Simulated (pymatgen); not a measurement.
# Replacing Y by Yb in Y₂Co₃Si₅: what the powder lines tell

Y₂Co₃Si₅ (space group C2/c, No. 15), a = 10.706 Å, b = 11.360 Å, c = 5.486 Å and β = 118.7° (computed by DFT). Kinematic patterns for neutrons of 1.1545 Å, with 40 % of the Y atoms replaced at random by Yb. Each pattern is scaled to its strongest line.

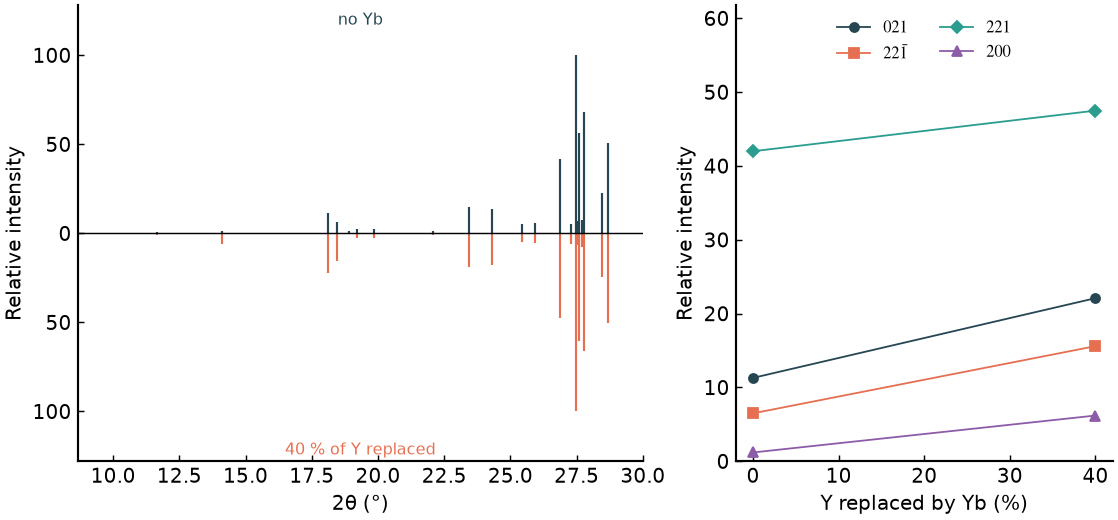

(021) at 18.09° changes most, from 11 % of the strongest line to 22 %. The cell was kept fixed, so the lines stay where they are; in a real solid solution the lattice constants would change too and shift them. The structure is taken as given: this run doesn't tell whether it is the form that the compound takes at room conditions.

Run times and hardware (pymatgen, neutron powder pattern, Y2Co3Si5): 2 runs, 2.4 s each, on 1 thread of Arm Neoverse N1, shared host.
